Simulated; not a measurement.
# Light absorbed by a sheet of ZnBr₂

A sheet of ZnBr₂, a = 3.798 Å in the plane. Its cell was built from a single layer of MnBr₂, with all Mn replaced by Zn. The run used PBE, from independent transitions between the bands, on a mesh of 18 × 18 × 1 k-points, with Gaussian lines of 0.33 eV full width. The curve is for a free sheet in a vacuum, with light falling on it at a right angle.

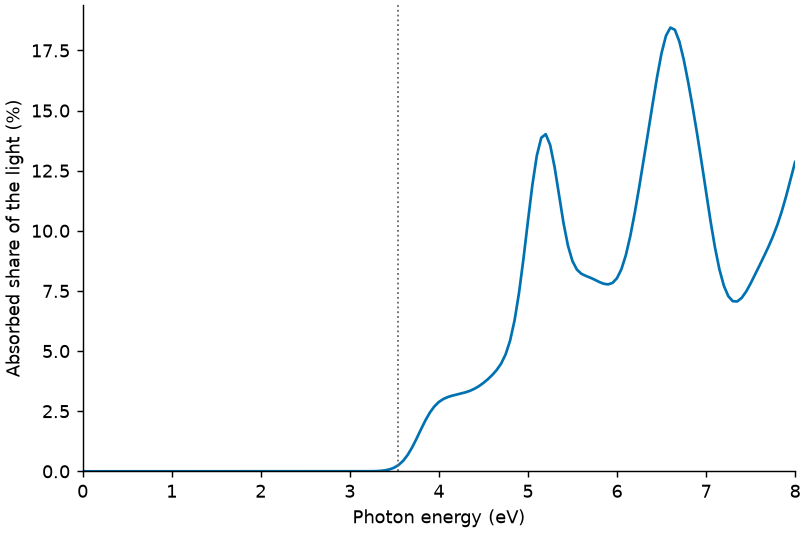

The dotted line marks the smallest vertical gap on the mesh, 3.54 eV. In the range drawn absorption is strongest at 6.6 eV, where the sheet takes up 18.4 % of the light. The first maximum lies at 5.2 eV with 14.0 %.

The attraction between electron and hole, which binds excitons especially strongly in sheets, is left out. Local fields are left out too. PBE as a rule gives too small a gap, which the missing attraction, strong in sheets, offsets in part. Whether the sheet is stable in this form isn't tested.

Unless a measurement is named, the values are calculated.

Run time: 23 s on 4 threads of Intel Xeon Platinum 8488C (Sapphire Rapids), shared host (SCF and optical response, PBE, ZnBr2, 3 atoms, k-mesh 7×7×1, cutoff 420 eV, dense mesh 18×18×1).
